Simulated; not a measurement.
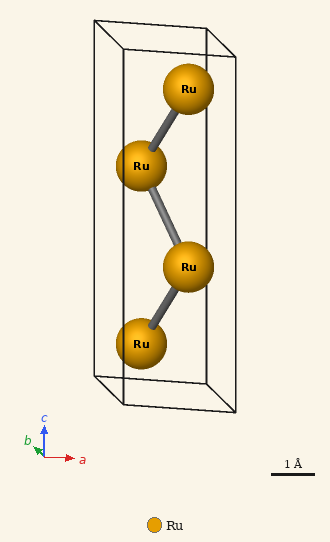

Fig. 1: The structure (ball-and-stick view of the cell of the calculation, seen slightly off an axis). An atom can appear more than once, as a periodic image.

**Ru: single-point calculation**

Ru (P6₃/mmc, 4 atoms in the cell), computed with DFT, PBE, plane waves, PAW, no spin polarisation.

The structure derives from an entry of the Crystallography Open Database.

**Output**
```
Warning: the atoms were moved onto the symmetric positions of the space group found under crystal.symmetry.tolerance 1.0e-5 (fractional; no operation is sought that the atoms, as they stand in a round, miss by more than twice it, and no atom is moved by as much as it), and the run uses the moved positions. Before a round's move an operation carried an atom to 3.21e-5 Å from where it should land, the largest such distance. Atom 0 (counting from 0) moved farthest, by 1.61e-5 Å; the longest move in fractions of the cell, of whichever atom, is 0.31 of the tolerance, in 1 round. To run the atoms as typed, lower crystal.symmetry.tolerance until the operations that they miss are no longer found, or set crystal.symmetry.detect: false (a key that needs symmetry detection or time reversal refuses this as the deck is read). The positions used, in the order of the run's atom list: position: [0.3333262597, 0.66666100925, 0.12499642935000001]; position: [0.33332447235, 0.6666308852, 0.62499879275]; position: [0.6666737403, 0.33333899075, 0.37500357065]; position: [0.66667552765, 0.3333691148, 0.8750012072500001];
Engine: dft, aarch64-unknown-linux-gnu
Pseudopotentials: kind: paw
Pseudopotential: Ru, paw, valence charge 16, recommended cutoff 420 eV (normal), Ru.paw
Functional definition: PBE
  parameter kappa = 0.804
  parameter beta = 0.06672455060314922
  exchange = pbe_x(kappa = kappa, mu = beta*pi^2/3)
  correlation = pbe_c(beta = beta)
Crystal: 4 atoms, lattice volume = 55.054 Å³
Basis set: ecut = 420 eV, 1067 PW (Γ)
Bands: 39, of which v1, the nominal top of the filled ones, is band 32 counted from 1 (31 counted from 0)
Symmetry: 2 space group operations
Space group: P-1 (ITA 2), of the structure as read, at distance tolerance 3.8e-5 Å
k-points: 292 of 576
Non-local potential: Ru, projectors of the file, l = 0: 3, l = 1: 2, l = 2: 2, l = 3: 1
PAW form: soft (Blöchl's): semilocal exchange-correlation on the pseudo side does not see the compensation charge
PAW one-centre angular grid: Ru, 590 points (default); XC on 64 Gauss nodes
Initial density: superposition of atomic densities (neutral atoms: chi_scale 0, normalization atom), corrected by the library's trained network
Initial wavefunctions: pseudopotential atomic-orbital guess
Functional: x = pbe(κ = 0.804, μ = 0.2195149727645171), c = pbe(β = 0.06672455060314922)
SCF iter   1: F=—  HF=-23514.784621 eV  |F-HF|=—  |Δ(HF+E_count)|=         —  Δρ=6.42e-3  dr2=4.55e-3  ethr=1.77e-3  ⟨swp⟩=5.1  Hψ=38009  notcnv=0
preconditioner: auto → Kerker (q_TF=auto, 2.798 Å⁻¹)  [metal: Δε(μ)=0.009 eV  Ē_g=5.144 eV  σ=0.150 eV  W_gap=0.03  n_scr=24 (ndim 8)  ℏωp=28.3 eV  f_vac=0.000  D(μ)=3.04/eV (n_scr^D=38)]
SCF iter   2: F=—  HF=-23514.790436 eV  |F-HF|=—  |Δ(HF+E_count)|=   5.81e-3  Δρ=3.76e-3  dr2=1.62e-3  ethr=7.11e-6  ⟨swp⟩=2.1  Hψ=20758  notcnv=0
SCF iter   3: F=—  HF=-23514.792635 eV  |F-HF|=—  |Δ(HF+E_count)|=   2.20e-3  Δρ=2.50e-4  dr2=1.22e-5  ethr=2.52e-6  ⟨swp⟩=2.0  Hψ=15284  notcnv=0
SCF iter   4: F=—  HF=-23514.792637 eV  |F-HF|=—  |Δ(HF+E_count)|=   2.90e-6  Δρ=5.46e-5  dr2=7.74e-7  ethr=1.91e-8  ⟨swp⟩=2.0  Hψ=20355  notcnv=0
iter 5 did not close the SCF: its close was put off for the readings that it lacked (scf_convergence_deferred on its scf_iter line)
SCF iter   5: F=-23514.792638 eV  HF=-23514.792638 eV  |F-HF|=1.27e-8  |Δ(HF+E_count)|=   1.44e-7  Δρ=1.40e-5  dr2=6.74e-8  ethr=1.21e-9  ⟨swp⟩=2.2  Hψ=15480  notcnv=0
SCF iter   6: F=-23514.792638 eV  HF=-23514.792638 eV  |F-HF|=1.13e-9  |Δ(HF+E_count)|=   4.92e-9  Δρ=2.56e-6  dr2=3.10e-9  ethr=1.05e-10  ⟨swp⟩=4.3  Hψ=39514  notcnv=0
SCF 1 converged in 6 iterations: F = -23514.792638 eV  dr2 = 3.10e-9
  greatest PAW one-centre occupation: 0.998 electrons in one spin orbital (limit 2), on the Ru atom at site 2 (counted from 0), in its partial waves of l = 0
```

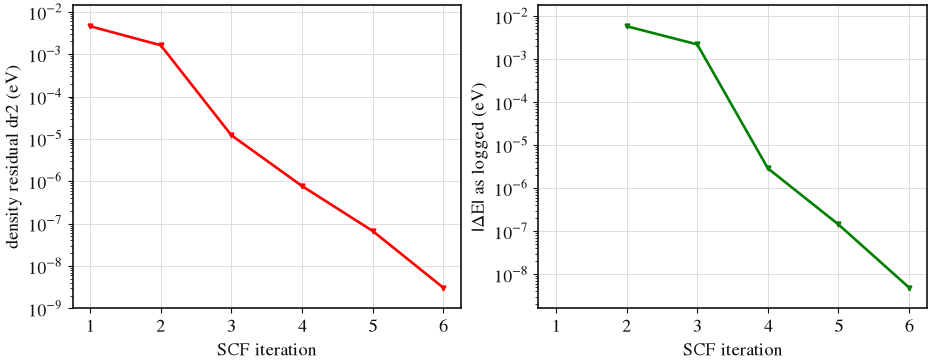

Fig. 2: Convergence of the self-consistent field: density residual dr2 and size of the energy change against the SCF iteration. The residual falls at every step.

```
SCF converged after 6 iterations
Free energy (F): -23514.792638 eV
Harris-Foulkes:  -23514.792638 eV  (|F-HF|=1.13e-9)
Internal energy: -23514.758414 eV  (E = F + TS)
E sigma→0 (E₀):  -23514.775526 eV
Entropy (-TS):   -0.034224 eV (-8.556 meV/atom)
Fermi energy:    23.158929 eV
--- Per-component energies (eV) ---
  E_band       = -234.763261
  E_kinetic    = 2055.339768
  E_local      = -5087.792555  (includes V_loc(G=0)·N_el)
  E_nonlocal   = 1371.568382
  E_hartree    = 1634.467933
  E_xc         = -762.028290
  E_vxc        = -956.693475  (∫ρ·V_xc dr)
  E_paw        = -13842.571426  (= ΣΔE_a)
  E_vpaw       = -886.119175  (= ΣTr[D̂ρ^β])
  E_aug_tail   = -0.000755  (compensation charges beyond the density's cutoff)
  E_ewald      = -8883.741470
  E_smearing   = -0.034224  (= −TS)
  E_closure    = 0.000000  (closes the sum)
  Σ components = -23514.792638   (vs F -23514.792638, Δ=0.00e0)
--- Forces (eV/Å), atoms counted from 1 ---
  atom   1  Ru     0.00029106     0.00039378     0.00066610
  atom   2  Ru     0.00003609     0.00089494     0.00033139
  atom   3  Ru    -0.00029106    -0.00039378    -0.00066610
  atom   4  Ru    -0.00003609    -0.00089494    -0.00033139
  max |Σ_I F_I| component: 5.42e-20 eV/Å
--- Stress (GPa, compression-positive) ---
       -0.011914       0.018509       0.009641
        0.018509      -0.010995       0.007315
        0.009641       0.007315       0.005041
  P = ⅓ Tr σ = -0.0060 GPa (-0.060 kbar)
--- Band table (eV; the first three rows and the last of 292) ---
  k-point 0: bands = ["-49.9773", "-49.8805", "-49.8805", "-49.7822", "-20.4403", "-19.9030", "-19.9029", "-19.5513", "-19.5511", "-19.4692", "-19.4692", "-19.4691", "-19.4691", "-19.3864", "-19.3863", "-19.3398", "15.2273", "17.0337", "17.1470", "17.1470", "20.4150", "20.4151", "20.4165", "20.4165", "20.4733", "20.4737", "20.5822", "20.5839", "20.7758", "21.2527", "21.2541", "21.7561", "21.7569", "23.6630", "23.6630", "23.6637", "23.6641", "24.2915", "24.2922"]
  k-point 1: bands = ["-49.9700", "-49.9177", "-49.8431", "-49.7898", "-20.4002", "-20.1114", "-19.6908", "-19.5451", "-19.5449", "-19.5007", "-19.5006", "-19.4376", "-19.4375", "-19.3928", "-19.3927", "-19.3837", "15.4000", "16.5643", "17.0899", "17.3292", "20.3020", "20.3137", "20.3152", "20.4828", "20.4844", "20.6308", "20.6322", "20.6906", "21.1517", "21.1531", "21.3013", "21.9905", "21.9913", "23.1121", "23.1129", "23.8571", "24.0620", "24.0624", "24.2998"]
  k-point 2: bands = ["-49.9491", "-49.9491", "-49.8112", "-49.8112", "-20.2854", "-20.2853", "-19.5273", "-19.5273", "-19.5272", "-19.5272", "-19.5078", "-19.5078", "-19.4108", "-19.4108", "-19.4107", "-19.4106", "15.8862", "15.8863", "17.2278", "17.2278", "20.3460", "20.3460", "20.3475", "20.3476", "20.4807", "20.4808", "20.9068", "20.9068", "20.9083", "20.9083", "22.5109", "22.5111", "22.5118", "22.5119", "22.5933", "22.5934", "24.2601", "24.2601", "24.2606"]
  k-point 291: bands = ["-49.8034", "-49.8034", "-49.7582", "-49.7582", "-20.3454", "-20.3454", "-20.1967", "-20.1967", "-19.8113", "-19.8113", "-19.7327", "-19.7327", "-19.5774", "-19.5773", "-19.5400", "-19.5399", "16.9684", "16.9684", "17.3691", "17.3691", "18.9814", "18.9815", "19.0563", "19.0563", "20.6785", "20.6786", "21.7523", "21.7523", "23.8840", "23.8840", "23.8976", "23.8976", "24.6716", "24.6717", "24.8760", "24.8761", "26.0189", "26.0191", "28.4316"]
```

This output came from the following input.

**Input file**
```yaml
crystal:
  lattice:
    - [2.7199031783, -0.000129992, -7.24182e-05]
    - [-1.3600613643, 2.3555474354, -1.15391e-05]
    - [-0.0002141974, -0.0001622339, 8.5932704195]
  atoms:
    - { symbol: Ru, position: [0.3333288696, 0.6666603019, 0.1249980361] }
    - { symbol: Ru, position: [0.3333218625, 0.6666315926, 0.624997186] }
    - { symbol: Ru, position: [0.6666763502, 0.3333382834, 0.3750051774] }
    - { symbol: Ru, position: [0.6666729178, 0.3333698222, 0.8749996005] }
basis:
  ecutwfc: 420
  xc_grid: 1
kpoints:
  mp_grid: { grid: [12, 12, 4] }
hamiltonian:
  xc: pbe
scf:
  occupations: { method: gaussian, width: 0.15 }
output:
  forces: true
  eigenvalues: true
  stress: true
```

Launched with:
```bash
dft run input.yaml --threads 2 --pin off --max-ram 5120MiB --backend cpu --events-out ev --progress --plain --runs-dir out
```

**Summary**

- outcome: converged
- space group (tolerance 0.01 Å): P6₃/mmc (194)
- electrons treated: 64
- free energy: −23514.7926 eV
- Fermi energy: 23.159 eV
- gap on the k-point mesh: none (metallic)
- pressure: −0.01 GPa
- largest force (length of the vector): 0.001 eV/Å
- hardware: 2 threads of Arm Neoverse V1, 24 GiB of memory available, shared host
- wall time: 15 s (CPU time 29 s)
- peak memory: 0.64 GiB

Settings chosen away from the usual ones: basis.xc_grid set to 1. Warnings of the run: the structure was made exactly symmetric.
